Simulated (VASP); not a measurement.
## Run report: CaGe2Pd2, geometry relaxation (part 1 of 2)

System: CaGe2Pd2 (Fmmm, 5 atoms in the cell).
Method: Kohn-Sham DFT of a periodic cell, PBE, VASP PAW PBE potentials, recommended, no spin polarisation (VASP 6.6.1).

The structure derives from a Materials Project entry. It belongs to a series of runs on one base structure; here: strain = 0.01.

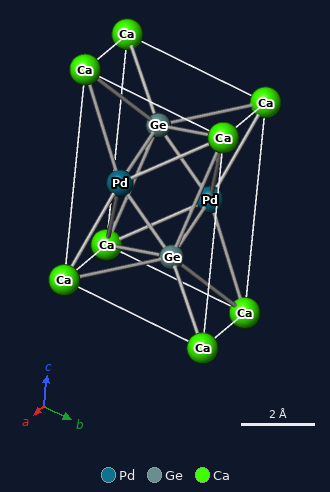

Figure 1. The structure as given in the input (ball-and-stick view of the reduced cell, seen slightly off an axis).

**Key numbers**

- outcome: converged
- space group (tolerance 0.01 Å): Fmmm (69)
- electrons treated: 58
- free energy: −24.8998 eV
- Fermi energy: 6.934 eV
- gap on the k-point mesh: none (metallic)
- pressure: 2.59 GPa
- final volume: 93.88 Å³
- largest force (length of the vector) at the end: 0.003 eV/Å
- final cell: a = 5.895 Å, b = 5.895 Å, c = 5.911 Å, α = 137.19°, β = 137.19°, γ = 61.90°
- hardware: 1 thread of AMD EPYC (Zen 5), 450 GiB of memory available, shared host

**INCAR**
```
  PREC = Accurate
  ENCUT = 520
  EDIFF = 1E-6
  ISMEAR = -1
  SIGMA = 0.05
  LREAL = False
  LASPH = True
  NELM = 80
  ALGO = Fast
  ISIF = 2
  LWAVE = False
  LCHARG = False
  GGA = PE
  IBRION = 2
  NSW = 40
  EDIFFG = -0.02
```

**KPOINTS**
```
Automatic mesh
0
Gamma
  7 7 7
```

**POSCAR**
```
CaGe2Pd2
1.0
   -2.1438075305      2.1438075305      5.0560525547
    2.1438075305     -2.1438075305      5.0560525547
    2.1653533349      2.1653533349     -5.0560525547
Pd Ge Ca
2 2 1
Direct
    0.2500000000      0.7500000000      0.5000000000
    0.7500000000      0.2500000000      0.5000000000
    0.6237858000      0.6237858000      0.0000000000
    0.3762142000      0.3762142000      0.0000000000
    0.0000000000      0.0000000000      0.0000000000
```

Launched with:
```bash
cat potpaw_PBE.64/Pd/POTCAR potpaw_PBE.64/Ge_d/POTCAR potpaw_PBE.64/Ca_sv/POTCAR > POTCAR
mpirun -np 1 vasp_std > vasp.out
```

**OSZICAR**
```
N       E                     dE             d eps       ncg     rms          rms(c)
DAV:   1     0.588331451813E+03    0.58833E+03   -0.28480E+04  5180   0.375E+03
DAV:   2     0.619897294852E+02   -0.52634E+03   -0.51712E+03  4376   0.861E+02
DAV:   3    -0.203549189228E+02   -0.82345E+02   -0.80578E+02  4860   0.201E+02
DAV:   4    -0.254863100352E+02   -0.51314E+01   -0.50798E+01  6300   0.567E+01
DAV:   5    -0.256866118444E+02   -0.20030E+00   -0.19996E+00  7008   0.959E+00    0.108E+01
RMM:   6    -0.251262375098E+02    0.56037E+00   -0.55865E+00  5306   0.108E+01    0.570E+00
RMM:   7    -0.249301616511E+02    0.19608E+00   -0.67534E-01  5223   0.490E+00    0.310E+00
RMM:   8    -0.249034851630E+02    0.26676E-01   -0.14397E-01  5431   0.243E+00    0.640E-01
RMM:   9    -0.248963169130E+02    0.71682E-02   -0.47706E-02  6108   0.134E+00    0.125E-01
RMM:  10    -0.248971373425E+02   -0.82043E-03   -0.13180E-02  6766   0.664E-01    0.798E-02
RMM:  11    -0.248978173186E+02   -0.67998E-03   -0.71984E-03  7328   0.436E-01    0.923E-02
RMM:  12    -0.248979731188E+02   -0.15580E-03   -0.34807E-03  7161   0.317E-01    0.304E-02
RMM:  13    -0.248981930261E+02   -0.21991E-03   -0.25323E-03  7540   0.216E-01    0.235E-02
RMM:  14    -0.248983532236E+02   -0.16020E-03   -0.16128E-03  7405   0.170E-01    0.165E-02
RMM:  15    -0.248984866658E+02   -0.13344E-03   -0.13475E-03  7204   0.145E-01    0.216E-02
RMM:  16    -0.248985730909E+02   -0.86425E-04   -0.86274E-04  7140   0.127E-01    0.224E-02
RMM:  17    -0.248986467665E+02   -0.73676E-04   -0.74768E-04  7053   0.114E-01    0.327E-02
RMM:  18    -0.248987072750E+02   -0.60508E-04   -0.58255E-04  6974   0.102E-01    0.398E-02
RMM:  19    -0.248987544884E+02   -0.47213E-04   -0.48217E-04  6771   0.929E-02    0.380E-02
RMM:  20    -0.248987951661E+02   -0.40678E-04   -0.39472E-04  6888   0.882E-02    0.483E-02
RMM:  21    -0.248988237738E+02   -0.28608E-04   -0.32676E-04  6705   0.778E-02    0.446E-02
RMM:  22    -0.248988483398E+02   -0.24566E-04   -0.27469E-04  6452   0.700E-02    0.424E-02
RMM:  23    -0.248988701664E+02   -0.21827E-04   -0.22796E-04  6234   0.634E-02    0.417E-02
RMM:  24    -0.248988895067E+02   -0.19340E-04   -0.19445E-04  6140   0.582E-02    0.428E-02
RMM:  25    -0.248988997153E+02   -0.10209E-04   -0.16484E-04  6436   0.562E-02    0.321E-02
RMM:  26    -0.248989116844E+02   -0.11969E-04   -0.14711E-04  6409   0.518E-02    0.277E-02
RMM:  27    -0.248989230674E+02   -0.11383E-04   -0.11624E-04  5861   0.453E-02    0.288E-02
RMM:  28    -0.248989326003E+02   -0.95329E-05   -0.10320E-04  5892   0.417E-02    0.270E-02
RMM:  29    -0.248989407606E+02   -0.81602E-05   -0.83202E-05  5811   0.390E-02    0.267E-02
RMM:  30    -0.248989468753E+02   -0.61148E-05   -0.74552E-05  5889   0.367E-02    0.226E-02
RMM:  31    -0.248989517780E+02   -0.49026E-05   -0.61421E-05  5863   0.343E-02    0.168E-02
RMM:  32    -0.248989566386E+02   -0.48606E-05   -0.53844E-05  5824   0.313E-02    0.109E-02
RMM:  33    -0.248989609006E+02   -0.42620E-05   -0.43864E-05  5241   0.277E-02    0.907E-03
RMM:  34    -0.248989645775E+02   -0.36769E-05   -0.37452E-05  5516   0.265E-02    0.629E-03
RMM:  35    -0.248989677256E+02   -0.31481E-05   -0.32014E-05  5303   0.246E-02    0.360E-03
RMM:  36    -0.248989703799E+02   -0.26543E-05   -0.27044E-05  5093   0.218E-02    0.250E-03
RMM:  37    -0.248989725888E+02   -0.22089E-05   -0.22602E-05  4887   0.206E-02    0.170E-03
RMM:  38    -0.248989745530E+02   -0.19642E-05   -0.19763E-05  4843   0.195E-02    0.982E-04
RMM:  39    -0.248989762526E+02   -0.16996E-05   -0.16380E-05  4759   0.183E-02    0.117E-03
RMM:  40    -0.248989776351E+02   -0.13825E-05   -0.14474E-05  4436   0.167E-02    0.882E-04
RMM:  41    -0.248989787394E+02   -0.11044E-05   -0.11720E-05  4210   0.155E-02    0.705E-04
RMM:  42    -0.248989796667E+02   -0.92730E-06   -0.10421E-05  4114   0.150E-02    0.550E-04
RMM:  43    -0.248989804461E+02   -0.77939E-06   -0.87099E-06  3982   0.144E-02
   1 F= -.24898980E+02 E0= -.24887864E+02  d E =-.248990E+02
       N       E                     dE             d eps       ncg     rms          rms(c)
DAV:   1    -0.248994491775E+02   -0.46951E-03   -0.27580E-01  5172   0.289E+00    0.635E-02
RMM:   2    -0.248996872331E+02   -0.23806E-03   -0.25735E-03  5282   0.387E-01    0.350E-02
RMM:   3    -0.248997616182E+02   -0.74385E-04   -0.74084E-04  5451   0.190E-01    0.185E-02
RMM:   4    -0.248997757462E+02   -0.14128E-04   -0.15877E-04  6111   0.830E-02    0.681E-03
RMM:   5    -0.248997771759E+02   -0.14298E-05   -0.18388E-05  5354   0.260E-02    0.360E-03
RMM:   6    -0.248997775073E+02   -0.33135E-06   -0.63322E-06  4384   0.147E-02
   2 F= -.24899778E+02 E0= -.24888863E+02  d E =-.797061E-03
       N       E                     dE             d eps       ncg     rms          rms(c)
DAV:   1    -0.248998064187E+02   -0.29243E-04   -0.23823E-02  5344   0.848E-01    0.185E-02
RMM:   2    -0.248998265351E+02   -0.20116E-04   -0.22219E-04  5132   0.112E-01    0.101E-02
RMM:   3    -0.248998331982E+02   -0.66631E-05   -0.68189E-05  5361   0.567E-02    0.538E-03
RMM:   4    -0.248998342751E+02   -0.10769E-05   -0.14866E-05  4644   0.255E-02    0.223E-03
RMM:   5    -0.248998343595E+02   -0.84371E-07   -0.25461E-06  3563   0.115E-02
   3 F= -.24899834E+02 E0= -.24888974E+02  d E =-.853913E-03
```

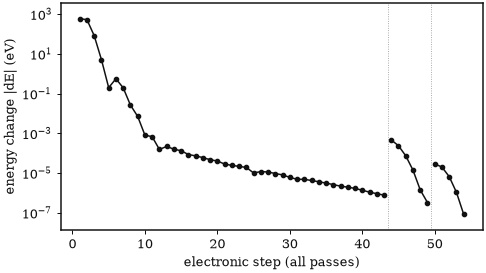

Figure 2. Convergence of the self-consistent field: energy change |dE| against the electronic step. Each stretch between dotted lines is the SCF of one geometry step of a relaxation. The 3 ionic steps take 5 to 43 electronic steps each. The density is held fixed in the first few steps, and dE rises again when its update begins.

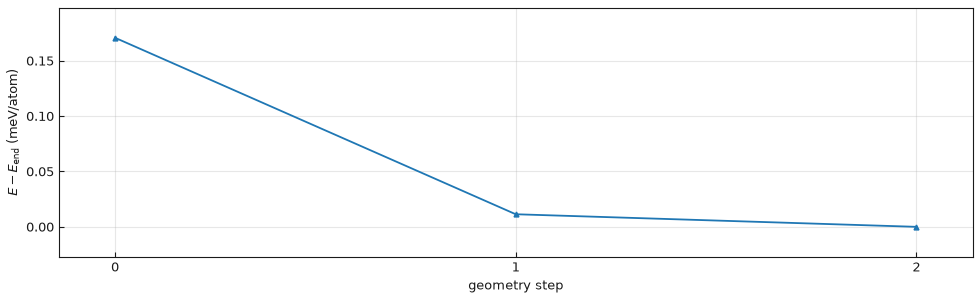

Figure 3. Progress of the relaxation, step by step (steps are counted from 0). The energy falls by 0.2 meV per atom in 2 geometry steps. Largest force component: 0.11 eV/Å at the start, 0.0029 eV/Å at the end. The largest moves, 0.007 Å, are those of Ge3 and Ge4. Pd and Ca stay in place. The cell stays as it was. Among the contacts that change: Ge3–Ge4 2.503 → 2.489 Å, Ge3–Ca5 3.804 → 3.811 Å. The space group stays Fmmm (No. 69). (Atoms are counted from 1 in the order of the input.)

**Parts of OUTCAR**
```
PREC = Accurate
   ENCUT = 520
   EDIFF = 1E-6
   ISMEAR = -1
   LREAL = False
   LASPH = True
   NELM = 80
   ISIF = 2
   GGA = PE
   IBRION = 2
   NSW = 40
   EDIFFG = -0.02

 ion  position               nearest neighbor table
   1  0.250  0.750  0.500-   4 2.50   3 2.50   4 2.50   3 2.50   2 3.03   2 3.03   2 3.06   2 3.06

   2  0.750  0.250  0.500-   4 2.50   3 2.50   4 2.50   3 2.50   1 3.03   1 3.03   1 3.06   1 3.06

   3  0.624  0.624  0.000-   4 2.50   2 2.50   1 2.50   1 2.50   2 2.50
   4  0.376  0.376  0.000-   3 2.50   2 2.50   1 2.50   1 2.50   2 2.50
   5  0.000  0.000  0.000-

  LATTYP: Found a face centered orthorhombic cell.
 ALAT       =     6.0636033695
 B/A-ratio  =     1.0100502513
 C/A-ratio  =     1.6676725856

  Lattice vectors:

 A1 = (   2.1653533349,   2.1653533349,   5.0560525547)
 A2 = (   2.1438075305,  -2.1438075305,   5.0560525547)
 A3 = (   4.3091608654,   0.0215458044,   0.0000000000)

Analysis of symmetry for initial positions (statically):
=====================================================================
 Subroutine PRICEL returns:
 Original cell was already a primitive cell.

 Routine SETGRP: Setting up the symmetry group for a
 face centered orthorhombic supercell.

 Subroutine GETGRP returns: Found  8 space group operations
 (whereof  8 operations were pure point group operations)
 out of a pool of  8 trial point group operations.

The static configuration has the point symmetry D_2h.

Analysis of symmetry for dynamics (positions and initial velocities):
=====================================================================
 Subroutine PRICEL returns:
 Original cell was already a primitive cell.

 Routine SETGRP: Setting up the symmetry group for a
 face centered orthorhombic supercell.

 Subroutine GETGRP returns: Found  8 space group operations
 (whereof  8 operations were pure point group operations)
 out of a pool of  8 trial point group operations.

The dynamic configuration has the point symmetry D_2h.

 Subroutine INISYM returns: Found  8 space group operations
 (whereof  8 operations are pure point group operations),
 and found     1 'primitive' translations

----------------------------------------------------------------------------------------

                                     Primitive cell

  volume of cell :      93.8828

  direct lattice vectors                    reciprocal lattice vectors
    -2.143807531  2.143807531  5.056052555    -0.001160348  0.232069545  0.098891377
     2.143807531 -2.143807531  5.056052555     0.232069545 -0.001160348  0.098891377
     2.165353335  2.165353335 -5.056052555     0.230909197  0.230909197  0.000000000

  length of vectors
     5.895378605  5.895378605  5.911106290     0.252263998  0.252263998  0.326554918

  position of ions in fractional coordinates (direct lattice)
     0.250000000  0.750000000  0.500000000
     0.750000000  0.250000000  0.500000000
     0.623785800  0.623785800  0.000000000
     0.376214200  0.376214200  0.000000000
     0.000000000  0.000000000  0.000000000

  ion indices of the primitive-cell ions
   primitive index   ion index
                 1           1
                 2           2
                 3           3
                 4           4
                 5           5

----------------------------------------------------------------------------------------

 KPOINTS: Automatic mesh

Automatic generation of k-mesh.
 Grid dimensions read from file:
 generate k-points for:    7    7    7

 Generating k-lattice:

  Cartesian coordinates                     Fractional coordinates (reciprocal lattice)
    -0.000165764  0.033152792  0.014127340     0.142857143 -0.000000000  0.000000000
     0.033152792 -0.000165764  0.014127340    -0.000000000  0.142857143  0.000000000
     0.032987028  0.032987028  0.000000000     0.000000000  0.000000000  0.142857143

  Length of vectors
     0.036037714  0.036037714  0.046650703

  Shift w.r.t. Gamma in fractional coordinates (k-lattice)
     0.000000000  0.000000000  0.000000000

 Subroutine IBZKPT returns following result:
 ===========================================

 Found     64 irreducible k-points:

 Following reciprocal coordinates:
            Coordinates               Weight
  0.000000  0.000000  0.000000      1.000000
  0.142857  0.000000  0.000000      8.000000
  0.285714 -0.000000  0.000000      8.000000
  0.428571  0.000000  0.000000      8.000000
  0.142857  0.142857  0.000000      4.000000
  0.285714  0.142857  0.000000      8.000000
  0.428571  0.142857  0.000000      8.000000
 -0.428571  0.142857  0.000000      8.000000
 -0.285714  0.142857  0.000000      8.000000
 -0.142857  0.142857  0.000000      2.000000
  0.285714  0.285714 -0.000000      4.000000
  0.428571  0.285714 -0.000000      8.000000
 -0.428571  0.285714  0.000000      8.000000
 -0.285714  0.285714  0.000000      2.000000
  0.428571  0.428571  0.000000      4.000000
 -0.428571  0.428571  0.000000      2.000000
  0.000000  0.000000  0.142857      2.000000
  0.142857  0.000000  0.142857      8.000000
  0.285714  0.000000  0.142857      8.000000
  0.428571  0.000000  0.142857      8.000000
 -0.428571 -0.000000  0.142857      8.000000
 -0.285714  0.000000  0.142857      4.000000
  0.142857  0.142857  0.142857      4.000000
  0.285714  0.142857  0.142857      8.000000
 [... further k-points ...]
   k-points           NKPTS =     64   k-points in BZ     NKDIM =     64   number of bands    NBANDS=     34
   number of dos      NEDOS =    301   number of ions     NIONS =      5
   total plane-waves  NPLWV = 110592
   dimension x,y,z NGX =    48 NGY =   48 NGZ =   48
   dimension x,y,z NGXF=    96 NGYF=   96 NGZF=   96
   ions per type =               2   2   1
   NGX,Y,Z   is equivalent  to a cutoff of  13.54, 13.54, 13.50 a.u.
   NGXF,Y,Z  is equivalent  to a cutoff of  27.07, 27.07, 27.00 a.u.
 SYSTEM =  unknown system
   PREC   = accura    normal or accurate (medium, high low for compatibility)
   ISTART =      0    job   : 0-new  1-cont  2-samecut
   ICHARG =      2    charge: 1-file 2-atom 10-const
   ISPIN  =      1    spin polarized calculation?
   LNONCOLLINEAR =      F non collinear calculations
   LSORBIT =      F    spin-orbit coupling
   LASPH  =      T    aspherical Exc in radial PAW
   ENCUT  =  520.0 eV  38.22 Ry    6.18 a.u.  10.96 10.96 10.99*2*pi/ulx,y,z
   NELM   =     80;   NELMIN=  2; NELMDL= -5     # of ELM steps
   EDIFF  = 0.1E-05   stopping-criterion for ELM
   LREAL  =      F    real-space projection
   EDIFFG = -.2E-01   stopping-criterion for IOM
   NSW    =     40    number of steps for IOM
   IBRION =      2    ionic relax: 0-MD 1-quasi-New 2-CG
   NFREE  =      1    steps in history (QN), initial steepest desc. (CG)
   ISIF   =      2    stress and relaxation
   ISYM   =      2    0-nonsym 1-usesym 2-fastsym
   POTIM  = 0.5000    time-step for ionic-motion
   TEBEG  =    0.0;   TEEND  =   0.0 temperature during run
   PSTRESS=    0.0 pullay stress
   NELECT =      58.0000    total number of electrons
   NUPDOWN=      -1.0000    fix difference up-down
   EMIN   =  10.00;   EMAX   =-10.00  energy-range for DOS
   EFERMI =   0.00;   METHOD = LEGACY
   ISMEAR =    -1;   SIGMA  =   0.05  broadening in eV -4-tet -1-fermi 0-gaus
   EFERMI_NEDOS =   21; number of points for ismear=-14 and -15
   IALGO  =     68    algorithm
   IMIX   =      4    mixing-type and parameters
     AMIX     =   0.40;   BMIX     =  1.00
     AMIX_MAG =   1.60;   BMIX_MAG =  1.00
  volume/ion in A,a.u.               =      18.78       126.71
  Fermi-wavevector in a.u.,A,eV,Ry     =   1.394298  2.634840 26.450617  1.944066
  Thomas-Fermi vector in A             =   2.517860
   LORBIT       =      0    0 simple, 1 ext, 2 COOP (PROOUT), +10 PAW based schemes
   GGA     = PE    functional components
   LHFCALC =     F    Hartree Fock is set to
   AEXX    =    0.0000 exact exchange contribution
   IVDW    =     0    specifies the selected vdW correction
   LEPSILON=     F    determine dielectric tensor
   LRPA    =     F    only Hartree local field effects (RPA)
 conjugate gradient relaxation of ions
 non-spin polarized calculation
 RMM-DIIS sequential band-by-band and
  energy-cutoff  :      520.00
  volume of cell :       93.88
 maximum number of plane-waves:      2554
 NGX is ok and might be reduce to    48
   NGX = 21   NGY = 21   NGZ = 21

--------------------------------------- Ionic step        1  -------------------------------------------

 number of electron      58.0000006 magnetization

 Free energy of the ion-electron system (eV)
  ---------------------------------------------------
  ext. energy  EPLUGINS =         0.00000000
  ---------------------------------------------------
  free energy    TOTEN  =       -24.89898045 eV

  energy without entropy =      -24.87674757  energy(sigma->0) =      -24.88786401

------------------------ aborting loop because EDIFF is reached ----------------------------------------
```
